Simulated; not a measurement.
# C7H9N: single points with varied inputs

How do the results and run time of C7H9N respond when the settings are drawn wide?

Computed with an electronic-structure code, Gaussian basis. Level: the settings change from run to run.

**1. The geometry**

The geometry comes from an earlier relaxation with PBE0-D4 in a triple-zeta def2 set; it is a stationary point, not always the lowest conformer.

SMILES `CNc1ccccc1`, 17 atoms, charge 0, spin multiplicity 1.

Atoms are counted from 1 here; the program's logs count them from 0.

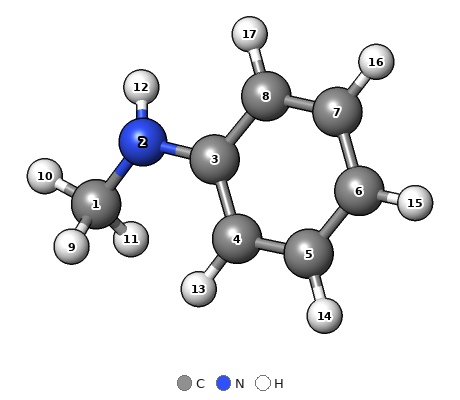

The structure; carbon grey, nitrogen blue, hydrogen white; atoms are numbered from 1 in the order of the file.

**2. BLYP/STO-3G**

Input file in.yaml:

```yaml
crystal:
  periodic: [false, false, false]
  atoms:
    - {symbol: C, position_ang: [2.479863, -0.678035, -0.583906]}
    - {symbol: N, position_ang: [1.533561, -0.628504, 0.495395]}
    - {symbol: C, position_ang: [0.253265, -0.154483, 0.309616]}
    - {symbol: C, position_ang: [-0.111940, 0.565440, -0.831137]}
    - {symbol: C, position_ang: [-1.399899, 1.063392, -0.961809]}
    - {symbol: C, position_ang: [-2.351666, 0.854362, 0.021854]}
    - {symbol: C, position_ang: [-1.994115, 0.131969, 1.154460]}
    - {symbol: C, position_ang: [-0.714653, -0.364795, 1.300303]}
    - {symbol: H, position_ang: [2.747778, 0.330547, -0.911594]}
    - {symbol: H, position_ang: [3.392463, -1.159233, -0.232108]}
    - {symbol: H, position_ang: [2.110768, -1.230762, -1.459735]}
    - {symbol: H, position_ang: [1.610446, -1.367564, 1.172213]}
    - {symbol: H, position_ang: [0.609748, 0.739538, -1.618982]}
    - {symbol: H, position_ang: [-1.658705, 1.620925, -1.855382]}
    - {symbol: H, position_ang: [-3.355995, 1.244008, -0.089274]}
    - {symbol: H, position_ang: [-2.723747, -0.046672, 1.936673]}
    - {symbol: H, position_ang: [-0.446071, -0.920634, 2.193612]}
basis:
  gaussian: {orbitals: STO-3G}
hamiltonian: {xc: {name: BLYP}}
output: {forces: true}
```

Command:

```console
dft run in.yaml --threads 2 --pin off --events-out ev --progress --plain --max-ram 32768MiB --backend cpu
```

Standard output (excerpt; [...] marks lines left out):

```text
Functional definition: BLYP
  name "BLYP"
  cite "Becke, Phys. Rev. A 38, 3098 (1988) doi:10.1103/PhysRevA.38.3098"
  cite "Lee, Yang & Parr, Phys. Rev. B 37, 785 (1988) doi:10.1103/PhysRevB.37.785"
[...]
697 factors; integrals over basis functions are off by at most 3.6e-5 eV
[...]
mean field -8780.20875377 eV, -322.6667202617 hartree, gradient 2.0e-5 eV, S^2 0.000000; 0 other end points of the search recorded, 0 dependent functions left out
[...]
reference -8780.20907606 eV, -322.6667321057 hartree; 29, 29 occupied and 20, 20 virtual orbitals, 697 factors
Total energy: -8780.20907606 eV, -322.6667321057 hartree
Atom 0 at     2.479863    -0.678035    -0.583906 Å, force     1.154676    -0.109941    -1.150034 eV/Å
Atom 1 at     1.533561    -0.628504     0.495395 Å, force     0.747655     0.736180     0.523245 eV/Å
Atom 2 at     0.253265    -0.154483     0.309616 Å, force    -0.712671     0.267043    -0.117582 eV/Å
Atom 3 at    -0.111940     0.565440    -0.831137 Å, force     0.376569     0.418841    -0.968436 eV/Å
Atom 4 at    -1.399899     1.063392    -0.961809 Å, force    -0.048170     0.482449    -0.855577 eV/Å
Atom 5 at    -2.351666     0.854362     0.021854 Å, force    -0.934787     0.312838    -0.012643 eV/Å
Atom 6 at    -1.994115     0.131969     1.154460 Å, force    -0.677682    -0.135941     0.690192 eV/Å
Atom 7 at    -0.714653    -0.364795     1.300303 Å, force     0.005009    -0.557698     1.062052 eV/Å
Atom 8 at     2.747778     0.330547    -0.911594 Å, force     0.178038     0.739308    -0.287025 eV/Å
Atom 9 at     3.392463    -1.159233    -0.232108 Å, force     0.689857    -0.400500     0.252066 eV/Å
Atom 10 at     2.110768    -1.230762    -1.459735 Å, force    -0.196200    -0.387951    -0.649306 eV/Å
Atom 11 at     1.610446    -1.367564     1.172213 Å, force     0.268879    -1.683614     1.642073 eV/Å
Atom 12 at     0.609748     0.739538    -1.618982 Å, force     0.537172     0.129407    -0.575721 eV/Å
Atom 13 at    -1.658705     1.620925    -1.855382 Å, force    -0.211048     0.450963    -0.724845 eV/Å
Atom 14 at    -3.355995     1.244008    -0.089274 Å, force    -0.796283     0.304382    -0.086302 eV/Å
Atom 15 at    -2.723747    -0.046672     1.936673 Å, force    -0.592035    -0.140485     0.632390 eV/Å
Atom 16 at    -0.446071    -0.920634     2.193612 Å, force     0.211021    -0.425282     0.625453 eV/Å
Dipole moment:     0.355278    -0.279577    -0.015446 e Å
```

It took 1.6 s on 2 threads of AMD EPYC 7R13, shared host.

Largest force 2.367 eV/Å, dipole 2.17 D.

**3. B97/6-31++G****

Set apart from the defaults: multiplicity 3, atoms shaken by 0.03 Å.

Input file in.yaml:

```yaml
crystal:
  periodic: [false, false, false]
  atoms:
    - {symbol: C, position_ang: [2.482601, -0.624144, -0.577869]}
    - {symbol: N, position_ang: [1.560311, -0.589198, 0.555654]}
    - {symbol: C, position_ang: [0.232335, -0.162616, 0.316974]}
    - {symbol: C, position_ang: [-0.101551, 0.533568, -0.843917]}
    - {symbol: C, position_ang: [-1.370159, 1.048757, -0.975279]}
    - {symbol: C, position_ang: [-2.344095, 0.847714, 0.027580]}
    - {symbol: C, position_ang: [-1.971166, 0.143369, 1.181998]}
    - {symbol: C, position_ang: [-0.725518, -0.359118, 1.223691]}
    - {symbol: H, position_ang: [2.771543, 0.353768, -0.843342]}
    - {symbol: H, position_ang: [3.376019, -1.132718, -0.191183]}
    - {symbol: H, position_ang: [2.149867, -1.266089, -1.489893]}
    - {symbol: H, position_ang: [1.602535, -1.376795, 1.187690]}
    - {symbol: H, position_ang: [0.600445, 0.776631, -1.583801]}
    - {symbol: H, position_ang: [-1.647625, 1.592102, -1.890405]}
    - {symbol: H, position_ang: [-3.400853, 1.257869, -0.086195]}
    - {symbol: H, position_ang: [-2.681895, -0.087768, 1.918283]}
    - {symbol: H, position_ang: [-0.452989, -0.927791, 2.240417]}
basis:
  gaussian: {orbitals: "6-31++G**"}
magnetization: {spin_polarized: true, initial_magnetization: 2}
hamiltonian: {xc: {name: B97}}
output: {forces: true}
```

Same command.

Standard output (excerpt; [...] marks lines left out):

```text
Functional definition: B97
  name "B97"
  cite "Becke, J. Chem. Phys. 107, 8554 (1997) doi:10.1063/1.475007"
[...]
      + integral(e_c_pw_opposite_spin*poly(b97_u_opposite, cos0, cos1, cos2))
1863 factors; integrals over basis functions are off by at most 1.1e-3 eV
[...]
mean field -8888.56763428 eV, -326.6488356721 hartree, gradient 1.1e-5 eV, S^2 2.024069; 10 other end points of the search recorded, 0 dependent functions left out
[...]
reference -8888.56772418 eV, -326.6488389762 hartree; 30, 28 occupied and 176, 178 virtual orbitals, 1863 factors
Total energy: -8888.56772418 eV, -326.6488389762 hartree
Atom 0 at     2.482601    -0.624144    -0.577869 Å, force     0.222292    -2.857021     0.071588 eV/Å
Atom 1 at     1.560311    -0.589198     0.555654 Å, force    -1.457619     0.434607    -1.274322 eV/Å
[...]
Atom 7 at    -0.725518    -0.359118     1.223691 Å, force    -0.281895    -2.702528     6.259077 eV/Å
Atom 8 at     2.771543     0.353768    -0.843342 Å, force     0.210510     1.295993    -0.655172 eV/Å
Atom 9 at     3.376019    -1.132718    -0.191183 Å, force     0.135334     0.135080    -0.180724 eV/Å
Atom 10 at     2.149867    -1.266089    -1.489893 Å, force     0.190056     1.151832     1.292121 eV/Å
Atom 11 at     1.602535    -1.376795     1.187690 Å, force     0.195878    -0.065378     0.202652 eV/Å
Atom 12 at     0.600445     0.776631    -1.583801 Å, force     1.026814     0.167045    -1.017098 eV/Å
Atom 13 at    -1.647625     1.592102    -1.890405 Å, force     0.174088    -0.131048     0.333735 eV/Å
Atom 14 at    -3.400853     1.257869    -0.086195 Å, force     1.487777    -0.511341     0.038204 eV/Å
Atom 15 at    -2.681895    -0.087768     1.918283 Å, force    -0.863371    -0.304873     1.076009 eV/Å
Atom 16 at    -0.452989    -0.927791     2.240417 Å, force    -0.371560     1.019153    -2.227870 eV/Å
Dipole moment:     0.559429    -0.306329    -0.098660 e Å
```

Run time: 2 min. Hardware: 2 threads of AMD EPYC 7R13, shared host; peak memory 1.4 GiB.

Largest force 6.823 eV/Å, dipole 3.10 D, ⟨S²⟩ 2.024.

**4. revPBE0/cc-pVTZ-DK**

Options: the search for lower states set to off.

Input file in.yaml:

```yaml
crystal:
  periodic: [false, false, false]
  atoms:
    - {symbol: C, position_ang: [2.479863, -0.678035, -0.583906]}
    - {symbol: N, position_ang: [1.533561, -0.628504, 0.495395]}
    - {symbol: C, position_ang: [0.253265, -0.154483, 0.309616]}
    - {symbol: C, position_ang: [-0.111940, 0.565440, -0.831137]}
    - {symbol: C, position_ang: [-1.399899, 1.063392, -0.961809]}
    - {symbol: C, position_ang: [-2.351666, 0.854362, 0.021854]}
    - {symbol: C, position_ang: [-1.994115, 0.131969, 1.154460]}
    - {symbol: C, position_ang: [-0.714653, -0.364795, 1.300303]}
    - {symbol: H, position_ang: [2.747778, 0.330547, -0.911594]}
    - {symbol: H, position_ang: [3.392463, -1.159233, -0.232108]}
    - {symbol: H, position_ang: [2.110768, -1.230762, -1.459735]}
    - {symbol: H, position_ang: [1.610446, -1.367564, 1.172213]}
    - {symbol: H, position_ang: [0.609748, 0.739538, -1.618982]}
    - {symbol: H, position_ang: [-1.658705, 1.620925, -1.855382]}
    - {symbol: H, position_ang: [-3.355995, 1.244008, -0.089274]}
    - {symbol: H, position_ang: [-2.723747, -0.046672, 1.936673]}
    - {symbol: H, position_ang: [-0.446071, -0.920634, 2.193612]}
basis:
  gaussian: {orbitals: cc-pVTZ-DK}
hamiltonian: {xc: {name: revPBE0}}
scf: {lower_state_search: off}
output: {forces: true}
```

Command:

```console
dft run in.yaml --threads 2 --pin off --events-out ev --progress --plain --max-ram 32768MiB --backend cuda --devices 0, --max-vram 18GiB
```

Standard output (excerpt; [...] marks lines left out):

```text
Functional definition: revPBE0
  name "revPBE0"
  cite "Zhang & Yang, Phys. Rev. Lett. 80, 890 (1998) doi:10.1103/PhysRevLett.80.890"
  cite "Adamo & Barone, J. Chem. Phys. 110, 6158 (1999) doi:10.1063/1.478522"
  cite "Perdew, Burke & Ernzerhof, Phys. Rev. Lett. 77, 3865 (1996) doi:10.1103/PhysRevLett.77.3865"
[...]
1936 factors; their error is unknown
[...]
mean field -8898.47228146 eV, -327.0128247424 hartree, gradient 5.1e-6 eV, S^2 0.000000; 0 other end points of the search recorded, 0 dependent functions left out
[...]
reference -8898.47232383 eV, -327.0128262997 hartree; 29, 29 occupied and 337, 337 virtual orbitals, 1936 factors
Total energy: -8898.47232383 eV, -327.0128262997 hartree
Relativity: scalar
Atom 0 at     2.479863    -0.678035    -0.583906 Å, force     0.137632    -0.031498    -0.117074 eV/Å
[...]
Atom 9 at     3.392463    -1.159233    -0.232108 Å, force     0.004425    -0.002857    -0.006207 eV/Å
Atom 10 at     2.110768    -1.230762    -1.459735 Å, force     0.026068    -0.002141    -0.003750 eV/Å
Atom 11 at     1.610446    -1.367564     1.172213 Å, force     0.005930     0.018965    -0.031065 eV/Å
Atom 12 at     0.609748     0.739538    -1.618982 Å, force    -0.028451     0.006253     0.005178 eV/Å
Atom 13 at    -1.658705     1.620925    -1.855382 Å, force    -0.001753     0.000898    -0.001267 eV/Å
Atom 14 at    -3.355995     1.244008    -0.089274 Å, force    -0.001111     0.000107     0.000373 eV/Å
Atom 15 at    -2.723747    -0.046672     1.936673 Å, force    -0.001668     0.000282     0.000557 eV/Å
Atom 16 at    -0.446071    -0.920634     2.193612 Å, force    -0.008514     0.003014    -0.001163 eV/Å
Dipole moment:     0.304939    -0.239956     0.004589 e Å
Checks for a lower state left out: stability, starts, cluster_reference, orbital_swaps, neighbouring_geometries, increment
```

It took 6 s on 1 × H100 (card shared with other runs) with 2 threads of AMD EPYC 7R13, shared host.

Largest force 0.200 eV/Å, dipole 1.86 D.

**5. wB97X-V/def2-mTZVPP**

Options: multiplicity 3.

in.yaml, as its differences from that of step 4:

```diff
@@ -21,5 +21,5 @@
 basis:
-  gaussian: {orbitals: cc-pVTZ-DK}
-hamiltonian: {xc: {name: revPBE0}}
-scf: {lower_state_search: off}
+  gaussian: {orbitals: def2-mTZVPP}
+magnetization: {spin_polarized: true, initial_magnetization: 2}
+hamiltonian: {xc: {name: wB97X-V}}
 output: {forces: true}
```

Command:

```console
dft run in.yaml --threads 2 --pin off --events-out ev --progress --plain --max-ram 32768MiB --backend cpu
```

Standard output (excerpt; [...] marks lines left out):

```text
Functional definition: wB97X-V
  name "wB97X-V"
  cite "Mardirossian & Head-Gordon, Phys. Chem. Chem. Phys. 16, 9904 (2014) doi:10.1039/C3CP54374A"
  cite "Becke, J. Chem. Phys. 107, 8554 (1997) doi:10.1063/1.475007"
  cite "Vydrov & Van Voorhis, J. Chem. Phys. 133, 244103 (2010) doi:10.1063/1.3521275"
[...]
      + integral(e_c_pw_opposite_spin*poly(b97_u_opposite, cos0, cos1)) + vv10(b, c)
1875 factors; integrals over basis functions are off by at most 1.2e-3 eV
425 factors; integrals over basis functions are off by at most 7.0e-6 eV
[...]
mean field -8891.82298976 eV, -326.7684677794 hartree, gradient 1.7e-5 eV, S^2 2.047950; 4 other end points of the search recorded, 0 dependent functions left out
[...]
reference -8891.82298814 eV, -326.7684677199 hartree; 30, 28 occupied and 172, 174 virtual orbitals, 1875 factors
Total energy: -8891.82298814 eV, -326.7684677199 hartree
[...]
Atom 7 at    -0.714653    -0.364795     1.300303 Å, force    -1.264151    -1.389850     3.426542 eV/Å
Atom 8 at     2.747778     0.330547    -0.911594 Å, force    -0.049798     0.048567     0.032707 eV/Å
Atom 9 at     3.392463    -1.159233    -0.232108 Å, force     0.051614    -0.035889     0.047382 eV/Å
Atom 10 at     2.110768    -1.230762    -1.459735 Å, force    -0.126161     0.003892     0.103224 eV/Å
Atom 11 at     1.610446    -1.367564     1.172213 Å, force     0.043105    -0.142940     0.308367 eV/Å
Atom 12 at     0.609748     0.739538    -1.618982 Å, force     0.049927     0.027856    -0.069552 eV/Å
Atom 13 at    -1.658705     1.620925    -1.855382 Å, force     0.028524    -0.008406    -0.025654 eV/Å
Atom 14 at    -3.355995     1.244008    -0.089274 Å, force    -0.106077     0.005919     0.072421 eV/Å
Atom 15 at    -2.723747    -0.046672     1.936673 Å, force    -0.052517     0.003775     0.037312 eV/Å
Atom 16 at    -0.446071    -0.920634     2.193612 Å, force    -0.001812     0.000347     0.059674 eV/Å
Dipole moment:     0.581532    -0.367492     0.051333 e Å
```

Wall time 49 s (2 threads of AMD EPYC 7R13, shared host); peak memory 1.2 GiB.

Largest force 4.467 eV/Å, dipole 3.31 D, ⟨S²⟩ 2.048.

**6. MP2/aug-cc-pVDZ**

Set apart from the defaults: multiplicity 3, a point charge of 0.50 e beside it.

in.yaml, as its differences from that of step 5:

```diff
@@ -21,5 +21,6 @@
 basis:
-  gaussian: {orbitals: def2-mTZVPP}
+  gaussian: {orbitals: aug-cc-pVDZ, point_charges: [{charge: 0.50, position_ang: [8.118, -0.689, -0.671]}]}
 magnetization: {spin_polarized: true, initial_magnetization: 2}
-hamiltonian: {xc: {name: wB97X-V}}
+hamiltonian: {xc: {name: HF}}
+correlation: {method: mp2}
 output: {forces: true}
```

Launched as before.

Standard output (excerpt; [...] marks lines left out):

```text
Functional definition: HF
  name "HF"
  cite "Fock, Z. Phys. 61, 126 (1930) doi:10.1007/BF01340294"
  parent pbe
[...]
2656 factors; integrals over basis functions are off by at most 5.1e-4 eV
[...]
mean field -8834.93853474 eV, -324.6780026153 hartree, gradient 1.6e-6 eV, S^2 2.291948; 8 other end points of the search recorded, 0 dependent functions left out
8 core orbitals not correlated: weight in the atoms' cores, before any rotation towards them, 1.000 or more for the frozen orbitals, at most 0.000 for the correlated occupied ones
reference -8834.93853474 eV, -324.6780026153 hartree; 22, 20 occupied and 235, 237 virtual orbitals, 2656 factors
second order -29.26309010 eV of doubles, -0.00000000 eV of singles
[...]
Total energy: -8864.20162484 eV, -325.7534013412 hartree
Atom 0 at     2.479863    -0.678035    -0.583906 Å, force     0.463526     0.099641    -0.392042 eV/Å
[...]
Atom 7 at    -0.714653    -0.364795     1.300303 Å, force    -1.265230    -1.324464     3.370366 eV/Å
Atom 8 at     2.747778     0.330547    -0.911594 Å, force    -0.033516     0.281065    -0.035224 eV/Å
Atom 9 at     3.392463    -1.159233    -0.232108 Å, force     0.235016    -0.170871     0.166232 eV/Å
Atom 10 at     2.110768    -1.230762    -1.459735 Å, force    -0.211939    -0.101199    -0.095151 eV/Å
Atom 11 at     1.610446    -1.367564     1.172213 Å, force     0.022737    -0.349357     0.491828 eV/Å
Atom 12 at     0.609748     0.739538    -1.618982 Å, force     0.218118     0.062908    -0.260023 eV/Å
Atom 13 at    -1.658705     1.620925    -1.855382 Å, force     0.005792     0.096738    -0.220225 eV/Å
Atom 14 at    -3.355995     1.244008    -0.089274 Å, force    -0.322125     0.065828     0.096028 eV/Å
Atom 15 at    -2.723747    -0.046672     1.936673 Å, force    -0.210242    -0.040512     0.210475 eV/Å
Atom 16 at    -0.446071    -0.920634     2.193612 Å, force     0.037246    -0.125285     0.267142 eV/Å
Dipole moment:     0.383741    -0.327455     0.081372 e Å
```

Run time: 3.2 min. Hardware: 2 threads of AMD EPYC 7R13, shared host; peak memory 1.6 GiB.

Largest force 4.832 eV/Å, dipole 2.45 D, ⟨S²⟩ 2.292. The spin excess of 0.29 shows a contaminated determinant.

**7. B3LYP5/def2-TZVPP**

Options: multiplicity 3, restricted open-shell orbitals, atoms shaken by 0.15 Å, high accuracy.

Input file in.yaml:

```yaml
crystal:
  periodic: [false, false, false]
  atoms:
    - {symbol: C, position_ang: [2.463676, -0.917546, -0.478174]}
    - {symbol: N, position_ang: [1.666302, -0.507604, 0.484246]}
    - {symbol: C, position_ang: [0.473691, -0.118003, 0.358797]}
    - {symbol: C, position_ang: [-0.132675, 0.547163, -0.864630]}
    - {symbol: C, position_ang: [-1.280698, 1.154177, -1.139434]}
    - {symbol: C, position_ang: [-2.463469, 1.035703, -0.044255]}
    - {symbol: C, position_ang: [-1.994358, 0.221856, 1.245510]}
    - {symbol: C, position_ang: [-0.815485, -0.259041, 1.443750]}
    - {symbol: H, position_ang: [2.856988, 0.047150, -0.814226]}
    - {symbol: H, position_ang: [3.450025, -0.990428, -0.260524]}
    - {symbol: H, position_ang: [2.046125, -1.584572, -1.303118]}
    - {symbol: H, position_ang: [1.732008, -1.430979, 1.030765]}
    - {symbol: H, position_ang: [0.206202, 0.586972, -1.721830]}
    - {symbol: H, position_ang: [-1.939731, 1.470686, -1.835177]}
    - {symbol: H, position_ang: [-3.340154, 1.427618, 0.094168]}
    - {symbol: H, position_ang: [-2.824355, -0.133684, 1.834220]}
    - {symbol: H, position_ang: [-0.495185, -1.016472, 1.997635]}
basis:
  gaussian: {orbitals: def2-TZVPP}
magnetization: {spin_polarized: false, initial_magnetization: 2}
hamiltonian: {xc: {name: B3LYP5}}
accuracy: high
```

Command:

```console
dft run in.yaml --threads 2 --pin off --events-out ev --progress --plain --max-ram 32768MiB --backend cuda --devices 0, --max-vram 18GiB
```

Standard output (excerpt; [...] marks lines left out):

```text
Functional definition: B3LYP5
  name "B3LYP5"
  cite "Stephens, Devlin, Chabalowski & Frisch, J. Phys. Chem. 98, 11623 (1994) doi:10.1021/j100096a001"
  cite "Becke, Phys. Rev. A 38, 3098 (1988) doi:10.1103/PhysRevA.38.3098"
  cite "Lee, Yang & Parr, Phys. Rev. B 37, 785 (1988) doi:10.1103/PhysRevB.37.785"
  cite "Vosko, Wilk & Nusair, Can. J. Phys. 58, 1200 (1980) doi:10.1139/p80-159"
[...]
6768 factors; integrals over basis functions are off by at most 6.5e-8 eV
[...]
mean field -8883.07625670 eV, -326.4470312683 hartree, gradient 3.4e-8 eV, S^2 2.000000; 0 other end points of the search recorded, 0 dependent functions left out
reference -8883.07630933 eV, -326.4470332026 hartree; 30, 28 occupied and 344, 346 virtual orbitals, 6768 factors
Total energy: -8883.07630933 eV, -326.4470332026 hartree
```

It took 15 s on 1 × H100 (card shared with other runs) with 2 threads of AMD EPYC 7R13, shared host; peak host memory 1.7 GiB.

(Part 1 of 2 ends here.)
